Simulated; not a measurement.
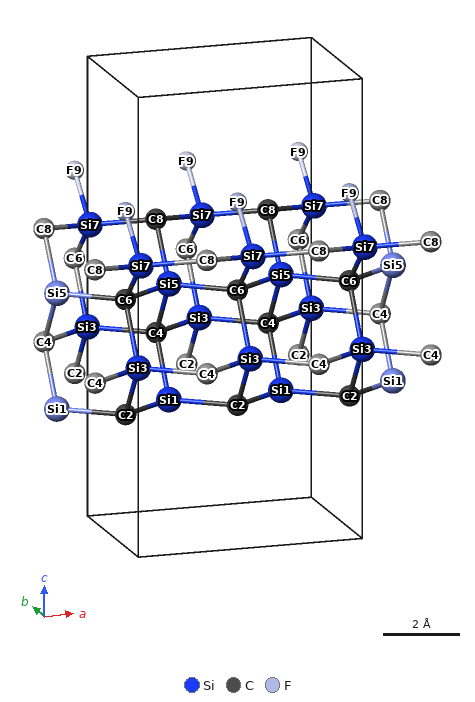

*The structure (ball-and-stick view of the 2 × 1 repeat of the cell, with the vacuum cut short, seen slightly off an axis; neighbours outside the cell are drawn fainter; atoms are numbered from 1 in the order of the input).*

## Single-point calculation, with input and output: Si4C4F (part 1 of 2)

System: Si4C4F (slab, 9 atoms in the cell).
Method: DFT, PBE, plane waves, PAW, PAW set soft_1, spin-polarised.

The structure derives from an entry of the Crystallography Open Database. Figures and captions count atoms from 1; the log counts them from 0 in places.

## What the program printed
```
Engine: dft, x86_64-unknown-linux-gnu
Pseudopotentials: kind: paw
Pseudopotential: Si, paw, valence charge 4, recommended cutoff 420 eV (normal), [file]
Pseudopotential: C, paw, valence charge 4, recommended cutoff 420 eV (normal), [file]
Pseudopotential: F, paw, valence charge 7, recommended cutoff 420 eV (normal), [file]
Functional definition: PBE
  parameter kappa = 0.804
  parameter beta = 0.06672455060314922
  exchange = pbe_x(kappa = kappa, mu = beta*pi^2/3)
  correlation = pbe_c(beta = beta)
Crystal: 9 atoms, lattice volume = 273.047 Å³
Basis set: ecut = 420 eV, 5299 PW (Γ), exchange–correlation on 48×60×270 points (8 copies of the dense FFT grid, shifted against one another)
Bands: 29, of which v1, the nominal top of the filled ones, is band 20 counted from 1 (19 counted from 0)
Symmetry: 2 space group operations
k-points: 20 of 54 (time reversal used)
Non-local potential: Si, projectors of the file, l = 0: 2, l = 1: 2, l = 2: 1
Non-local potential: C, projectors of the file, l = 0: 2, l = 1: 2, l = 2: 1
Non-local potential: F, projectors of the file, l = 0: 2, l = 1: 2, l = 2: 1
PAW form: soft (Blöchl's): semilocal exchange-correlation on the pseudo side does not see the compensation charge
PAW one-centre angular grid: Si, 110 points (default); XC on 64 Gauss nodes
PAW one-centre angular grid: C, 110 points (default); XC on 64 Gauss nodes
PAW one-centre angular grid: F, 110 points (default); XC on 64 Gauss nodes
Initial density: superposition of atomic densities (neutral atoms: chi_scale 0, normalization atom)
Starting moments: Σ|m| = 1 μB on 1 of 9 sites
Initial wavefunctions: pseudopotential atomic-orbital guess
Functional: x = pbe(κ = 0.804, μ = 0.2195149727645171), c = pbe(β = 0.06672455060314922)
SCF iter   1: F=—  HF=-4359.564506 eV  |F-HF|=—  |Δ(HF+E_count)|=         —  Δρ=5.38e-2 (↑4.28e-2 ↓5.38e-2)  dr2=4.37e1  dr2_m=1.09e0  M=0.032 μB ∫|m|=0.181 μB  β_m=0.30  ethr=3.10e-3  p=0.000 e·Å  D=1.14e-7 V/Å  ΔV_dip=-0.00 eV  dr2_dipole=8.61e0  V_vac-E_F(+/−)=9.36/9.36 eV  ⟨swp⟩=9.7  Hψ=8468  notcnv=0  defer=18
efield: sawtooth ramp at fractional position 0.8161 (placed from the atoms, in the widest stretch of the axis that holds none; the zero of the levels goes with the place), width 0.0400; the density the first Hamiltonian is built on has a dipole p = 0.000 e·Å; the dipole correction subtracts the counter field D = 1.14e-7 V/Å, which shifts the + side's vacuum level by -0.00 eV against the − side's; the planar-averaged density in the ramp window peaks in size at 2.1e-7 e/Å³
preconditioner: auto → LDOS  [metal: Δε(μ)=0.031 eV  Ē_g=11.902 eV  σ=0.050 eV  W_gap=0.34  n_scr=30 (ndim 8)  ℏωp=13.7 eV  f_vac=0.561  D(μ)=3.81/eV (n_scr^D=20)]
spin=Collinear: LDOS preconditioning applied to the charge; magnetization (m = ρ↑ − ρ↓) channel mixes plain (no charge-response kernel on spin).
SCF iter   2: F=—  HF=-4353.916834 eV  |F-HF|=—  |Δ(HF+E_count)|=    5.65e0  Δρ=3.33e-2 (↑2.70e-2 ↓3.33e-2)  dr2=1.19e1  dr2_m=5.41e-1  M=0.081 μB ∫|m|=0.178 μB  β_m=0.30  ethr=3.10e-3  p=-0.162 e·Å  D=-1.07e-1 V/Å  ΔV_dip=2.16 eV  dr2_dipole=2.16e-1  V_vac-E_F(+/−)=8.97/6.81 eV  ⟨swp⟩=4.8  Hψ=3388  notcnv=0  defer=152  κ⁻¹=1.0e0(r=1)
SCF iter   3: F=—  HF=-4352.380075 eV  |F-HF|=—  |Δ(HF+E_count)|=    1.54e0  Δρ=2.25e-2 (↑1.80e-2 ↓2.25e-2)  dr2=5.25e0  dr2_m=2.91e-1  M=0.090 μB ∫|m|=0.165 μB  β_m=0.30  ethr=3.10e-3  p=-0.176 e·Å  D=-1.17e-1 V/Å  ΔV_dip=2.35 eV  dr2_dipole=1.02e-1  V_vac-E_F(+/−)=8.68/6.33 eV  ⟨swp⟩=3.3  Hψ=2450  notcnv=0  defer=160  κ⁻¹=3.0e-2(r=2)
SCF iter   4: F=—  HF=-4351.783017 eV  |F-HF|=—  |Δ(HF+E_count)|=   5.97e-1  Δρ=1.67e-2 (↑1.45e-2 ↓1.67e-2)  dr2=9.17e0  dr2_m=1.62e-1  M=0.063 μB ∫|m|=0.134 μB  β_m=0.30  ethr=3.10e-3  p=-0.192 e·Å  D=-1.27e-1 V/Å  ΔV_dip=2.56 eV  dr2_dipole=2.91e0  V_vac-E_F(+/−)=7.79/5.23 eV  ⟨swp⟩=3.9  Hψ=2449  notcnv=0  defer=162  κ⁻¹=2.6e-3(r=3)
SCF iter   5: F=—  HF=-4351.642769 eV  |F-HF|=—  |Δ(HF+E_count)|=   1.40e-1  Δρ=1.28e-2 (↑1.15e-2 ↓1.28e-2)  dr2=4.88e0  dr2_m=8.73e-2  M=0.135 μB ∫|m|=0.183 μB  β_m=0.30  ethr=3.10e-3  p=-0.201 e·Å  D=-1.33e-1 V/Å  ΔV_dip=2.68 eV  dr2_dipole=1.42e0  V_vac-E_F(+/−)=7.90/5.22 eV  ⟨swp⟩=1.5  Hψ=1429  notcnv=0  defer=154  κ⁻¹=6.2e-4(r=4)
SCF iter   6: F=—  HF=-4351.530386 eV  |F-HF|=—  |Δ(HF+E_count)|=   1.12e-1  Δρ=8.09e-3 (↑6.39e-3 ↓8.09e-3)  dr2=1.14e0  dr2_m=4.77e-2  M=0.188 μB ∫|m|=0.224 μB  β_m=0.30  ethr=3.10e-3  p=-0.186 e·Å  D=-1.24e-1 V/Å  ΔV_dip=2.49 eV  dr2_dipole=3.29e-1  V_vac-E_F(+/−)=8.14/5.65 eV  ⟨swp⟩=2.5  Hψ=1241  notcnv=0  defer=154  κ⁻¹=3.1e-4(r=5)
SCF iter   7: F=—  HF=-4351.506981 eV  |F-HF|=—  |Δ(HF+E_count)|=   2.34e-2  Δρ=6.21e-3 (↑5.02e-3 ↓6.21e-3)  dr2=4.36e-1  dr2_m=2.76e-2  M=0.225 μB ∫|m|=0.258 μB  β_m=0.30  ethr=2.94e-3  p=-0.188 e·Å  D=-1.25e-1 V/Å  ΔV_dip=2.51 eV  dr2_dipole=9.77e-2  V_vac-E_F(+/−)=8.09/5.57 eV  ⟨swp⟩=1.1  Hψ=1198  notcnv=0  defer=153  κ⁻¹=8.2e-5(r=6)
SCF iter   8: F=—  HF=-4351.489810 eV  |F-HF|=—  |Δ(HF+E_count)|=   1.72e-2  Δρ=5.12e-3 (↑4.34e-3 ↓5.12e-3)  dr2=6.24e-1  dr2_m=1.75e-2  M=0.289 μB ∫|m|=0.323 μB  β_m=0.30  ethr=1.12e-3  p=-0.199 e·Å  D=-1.32e-1 V/Å  ΔV_dip=2.65 eV  dr2_dipole=1.90e-1  V_vac-E_F(+/−)=7.99/5.34 eV  ⟨swp⟩=3.6  Hψ=1764  notcnv=0  defer=158  κ⁻¹=1.4e-5(r=7)
SCF iter   9: F=—  HF=-4351.482322 eV  |F-HF|=—  |Δ(HF+E_count)|=   7.49e-3  Δρ=3.65e-3 (↑3.06e-3 ↓3.65e-3)  dr2=1.76e-1  dr2_m=1.35e-2  M=0.372 μB ∫|m|=0.404 μB  β_m=0.30  ethr=1.12e-3  p=-0.200 e·Å  D=-1.32e-1 V/Å  ΔV_dip=2.66 eV  dr2_dipole=5.05e-2  V_vac-E_F(+/−)=8.01/5.35 eV  ⟨swp⟩=1.0  Hψ=1192  notcnv=0  defer=158  κ⁻¹=1.2e-5(r=8)
SCF iter  10: F=—  HF=-4351.487488 eV  |F-HF|=—  |Δ(HF+E_count)|=   5.17e-3  Δρ=2.61e-3 (↑2.61e-3 ↓2.57e-3)  dr2=1.67e-2  dr2_m=1.47e-2  M=0.496 μB ∫|m|=0.525 μB  β_m=0.30  ethr=4.52e-4  p=-0.207 e·Å  D=-1.37e-1 V/Å  ΔV_dip=2.77 eV  dr2_dipole=3.27e-3  V_vac-E_F(+/−)=7.97/5.20 eV  ⟨swp⟩=2.6  Hψ=1309  notcnv=0  defer=164  κ⁻¹=6.7e-6(r=8)
SCF iter  11: F=—  HF=-4351.496489 eV  |F-HF|=—  |Δ(HF+E_count)|=   9.00e-3  Δρ=3.07e-3 (↑3.07e-3 ↓2.88e-3)  dr2=1.55e-2  dr2_m=2.08e-2  M=0.648 μB ∫|m|=0.680 μB  β_m=0.30  ethr=4.27e-5  p=-0.211 e·Å  D=-1.40e-1 V/Å  ΔV_dip=2.82 eV  dr2_dipole=4.12e-3  V_vac-E_F(+/−)=7.95/5.13 eV  ⟨swp⟩=2.5  Hψ=1797  notcnv=0  defer=165  κ⁻¹=6.5e-6(r=8)
SCF iter  12: F=—  HF=-4351.511037 eV  |F-HF|=—  |Δ(HF+E_count)|=   1.45e-2  Δρ=3.65e-3 (↑3.65e-3 ↓3.52e-3)  dr2=2.85e-3  dr2_m=3.18e-2  M=0.836 μB ∫|m|=0.869 μB  β_m=1.00  ethr=3.98e-5  p=-0.215 e·Å  D=-1.43e-1 V/Å  ΔV_dip=2.87 eV  dr2_dipole=5.75e-4  V_vac-E_F(+/−)=7.95/5.08 eV  ⟨swp⟩=2.2  Hψ=1302  notcnv=0  defer=166  κ⁻¹=1.6e-5(r=8)
SCF iter  13: F=—  HF=-4351.575965 eV  |F-HF|=—  |Δ(HF+E_count)|=   6.49e-2  Δρ=2.90e-3 (↑2.29e-3 ↓2.90e-3)  dr2=1.74e-2  dr2_m=1.61e-2  M=1.000 μB ∫|m|=1.106 μB  β_m=1.00  ethr=7.30e-6  p=-0.217 e·Å  D=-1.44e-1 V/Å  ΔV_dip=2.89 eV  dr2_dipole=4.48e-3  V_vac-E_F(+/−)=7.84/4.95 eV  ⟨swp⟩=3.5  Hψ=2703  notcnv=0  defer=167  κ⁻¹=2.2e-5(r=8)
SCF iter  14: F=—  HF=-4351.608581 eV  |F-HF|=—  |Δ(HF+E_count)|=   3.26e-2  Δρ=2.75e-3 (↑8.88e-4 ↓2.75e-3)  dr2=1.33e-1  dr2_m=5.05e-3  M=1.000 μB ∫|m|=1.200 μB  β_m=0.30  ethr=7.30e-6  p=-0.217 e·Å  D=-1.44e-1 V/Å  ΔV_dip=2.90 eV  dr2_dipole=4.07e-2  V_vac-E_F(+/−)=7.77/4.87 eV  ⟨swp⟩=3.1  Hψ=2357  notcnv=0  defer=167  κ⁻¹=8.7e-5(r=8)
SCF iter  15: F=—  HF=-4351.613485 eV  |F-HF|=—  |Δ(HF+E_count)|=   4.90e-3  Δρ=2.59e-3 (↑8.56e-4 ↓2.59e-3)  dr2=1.50e-1  dr2_m=3.74e-3  M=1.000 μB ∫|m|=1.215 μB  β_m=1.20  ethr=7.30e-6  p=-0.217 e·Å  D=-1.44e-1 V/Å  ΔV_dip=2.90 eV  dr2_dipole=4.79e-2  V_vac-E_F(+/−)=7.76/4.86 eV  ⟨swp⟩=2.3  Hψ=1502  notcnv=0  defer=167
Mixer restart at iter 15: flushing history
spin-set hold released at iteration 15 (site moments' squared step at or under half its running peak, from the soft ceiling on): the magnetisation degrees of freedom join the quasi-Newton model from the next iteration; the mixer history was flushed
SCF iter  16: F=—  HF=-4351.618804 eV  |F-HF|=—  |Δ(HF+E_count)|=   5.32e-3  Δρ=2.02e-3 (↑1.23e-3 ↓2.02e-3)  dr2=1.86e-1  dr2_m=6.55e-4  M=1.000 μB ∫|m|=1.276 μB  β_m=0.63  ethr=7.30e-6  p=-0.214 e·Å  D=-1.42e-1 V/Å  ΔV_dip=2.86 eV  dr2_dipole=6.28e-2  V_vac-E_F(+/−)=7.71/4.86 eV  ⟨swp⟩=2.5  Hψ=1906  notcnv=0  defer=167
density mixer auto → msr1: a metal under ldos (density of states about μ 0.73 of a free-electron gas's, 30 screened modes)
SCF iter  17: F=—  HF=-4351.610949 eV  |F-HF|=—  |Δ(HF+E_count)|=   7.85e-3  Δρ=1.66e-3 (↑7.02e-4 ↓1.66e-3)  dr2=6.95e-2  dr2_m=1.61e-3  M=1.000 μB ∫|m|=1.235 μB  β_m=0.82  ethr=7.30e-6  p=-0.212 e·Å  D=-1.41e-1 V/Å  ΔV_dip=2.83 eV  dr2_dipole=2.44e-2  V_vac-E_F(+/−)=7.71/4.88 eV  ⟨swp⟩=2.0  Hψ=1881  notcnv=0  defer=167
SCF iter  18: F=—  HF=-4351.610860 eV  |F-HF|=—  |Δ(HF+E_count)|=   8.85e-5  Δρ=6.87e-4 (↑5.76e-4 ↓6.87e-4)  dr2=8.21e-3  dr2_m=5.45e-4  M=1.000 μB ∫|m|=1.291 μB  β_m=0.78  ethr=7.30e-6  p=-0.204 e·Å  D=-1.35e-1 V/Å  ΔV_dip=2.73 eV  dr2_dipole=2.38e-3  V_vac-E_F(+/−)=7.67/4.94 eV  ⟨swp⟩=2.2  Hψ=1916  notcnv=0  defer=167
SCF iter  19: F=—  HF=-4351.612366 eV  |F-HF|=—  |Δ(HF+E_count)|=   1.51e-3  Δρ=7.21e-4 (↑3.01e-4 ↓7.21e-4)  dr2=1.48e-3  dr2_m=5.76e-4  M=1.000 μB ∫|m|=1.337 μB  β_m=0.89  ethr=7.30e-6  p=-0.200 e·Å  D=-1.33e-1 V/Å  ΔV_dip=2.67 eV  dr2_dipole=7.32e-5  V_vac-E_F(+/−)=7.63/4.95 eV  ⟨swp⟩=2.0  Hψ=2025  notcnv=0  defer=169
SCF iter  20: F=—  HF=-4351.614126 eV  |F-HF|=—  |Δ(HF+E_count)|=   1.76e-3  Δρ=7.20e-4 (↑1.50e-4 ↓7.20e-4)  dr2=3.06e-3  dr2_m=4.17e-4  M=1.000 μB ∫|m|=1.389 μB  β_m=0.43  ethr=3.79e-6  p=-0.200 e·Å  D=-1.33e-1 V/Å  ΔV_dip=2.67 eV  dr2_dipole=4.99e-4  V_vac-E_F(+/−)=7.63/4.96 eV  ⟨swp⟩=2.0  Hψ=1748  notcnv=0  defer=169
SCF iter  21: F=—  HF=-4351.614933 eV  |F-HF|=—  |Δ(HF+E_count)|=   8.07e-4  Δρ=4.18e-4 (↑1.17e-4 ↓4.18e-4)  dr2=7.07e-4  dr2_m=1.31e-4  M=1.000 μB ∫|m|=1.432 μB  β_m=0.69  ethr=3.79e-6  p=-0.201 e·Å  D=-1.34e-1 V/Å  ΔV_dip=2.69 eV  dr2_dipole=3.50e-5  V_vac-E_F(+/−)=7.64/4.95 eV  ⟨swp⟩=2.0  Hψ=1641  notcnv=0  defer=169
SCF iter  22: F=—  HF=-4351.615139 eV  |F-HF|=—  |Δ(HF+E_count)|=   2.06e-4  Δρ=1.41e-4 (↑1.41e-4 ↓1.31e-4)  dr2=8.71e-5  dr2_m=2.97e-5  M=1.000 μB ∫|m|=1.518 μB  β_m=0.70  ethr=1.81e-6  p=-0.203 e·Å  D=-1.35e-1 V/Å  ΔV_dip=2.71 eV  dr2_dipole=8.78e-6  V_vac-E_F(+/−)=7.65/4.94 eV  ⟨swp⟩=3.4  Hψ=2530  notcnv=0  defer=168
SCF iter  23: F=—  HF=-4351.615367 eV  |F-HF|=—  |Δ(HF+E_count)|=   2.28e-4  Δρ=3.35e-5 (↑3.35e-5 ↓3.18e-5)  dr2=7.83e-6  dr2_m=1.72e-6  M=1.000 μB ∫|m|=1.493 μB  β_m=0.73  ethr=2.23e-7  p=-0.203 e·Å  D=-1.34e-1 V/Å  ΔV_dip=2.71 eV  dr2_dipole=1.30e-6  V_vac-E_F(+/−)=7.65/4.94 eV  ⟨swp⟩=3.0  Hψ=2349  notcnv=0  defer=168
SCF iter  24: F=—  HF=-4351.615385 eV  |F-HF|=—  |Δ(HF+E_count)|=   1.81e-5  Δρ=1.13e-5 (↑9.18e-6 ↓1.13e-5)  dr2=1.74e-6  dr2_m=1.28e-7  M=1.000 μB ∫|m|=1.487 μB  β_m=0.74  ethr=2.01e-8  p=-0.203 e·Å  D=-1.34e-1 V/Å  ΔV_dip=2.71 eV  dr2_dipole=3.48e-7  V_vac-E_F(+/−)=7.65/4.94 eV  ⟨swp⟩=3.1  Hψ=2205  notcnv=0  defer=168
SCF iter  25: F=—  HF=-4351.615386 eV  |F-HF|=—  |Δ(HF+E_count)|=   1.10e-6  Δρ=4.27e-6 (↑3.02e-6 ↓4.27e-6)  dr2=3.90e-8  dr2_m=2.73e-8  M=1.000 μB ∫|m|=1.486 μB  β_m=0.76  ethr=2.56e-10  p=-0.203 e·Å  D=-1.34e-1 V/Å  ΔV_dip=2.70 eV  dr2_dipole=3.45e-10  V_vac-E_F(+/−)=7.65/4.94 eV  ⟨swp⟩=20.4  Hψ=10062  notcnv=0
SCF iter  26: F=—  HF=-4351.615386 eV  |F-HF|=—  |Δ(HF+E_count)|=   2.17e-7  Δρ=1.49e-6 (↑1.03e-6 ↓1.49e-6)  dr2=9.58e-9  dr2_m=3.34e-9  M=1.000 μB ∫|m|=1.485 μB  β_m=0.80  ethr=1.00e-10  p=-0.203 e·Å  D=-1.34e-1 V/Å  ΔV_dip=2.70 eV  dr2_dipole=2.71e-9  V_vac-E_F(+/−)=7.65/4.94 eV  ⟨swp⟩=8.8  Hψ=5778  notcnv=0
SCF iter  27: F=-4351.615387 eV  HF=-4351.615387 eV  |F-HF|=9.71e-10  |Δ(HF+E_count)|=   1.51e-8  Δρ=6.03e-7 (↑5.55e-7 ↓6.03e-7)  dr2=2.50e-9  dr2_m=3.04e-10  M=1.000 μB ∫|m|=1.485 μB  ethr=2.46e-11  p=-0.203 e·Å  D=-1.34e-1 V/Å  ΔV_dip=2.70 eV  dr2_dipole=3.37e-10  V_vac-E_F(+/−)=7.65/4.94 eV  ⟨swp⟩=6.7  Hψ=4219  notcnv=0
SCF 1 converged in 27 iterations: F = -4351.615387 eV  dr2 = 2.50e-9
  greatest PAW one-centre occupation: 0.932 electrons in one spin orbital (limit 2), on the F atom at site 8 (counted from 0), in its partial waves of l = 0
Starting moments: Σ|m| = 0.5 μB on 2 of 9 sites
```

Run time: the run behind this (9 atoms in its input) took 26 s (wall time) on 2 threads of Intel Xeon 6975P-C (Granite Rapids), with a peak memory of 0.62 GiB. The command was `dft run input.yaml --threads 2 --pin off --max-ram 6144MiB --backend cpu --events-out ev --progress --plain --runs-dir out`. The host was shared, so the time is rough. The program was a development build.
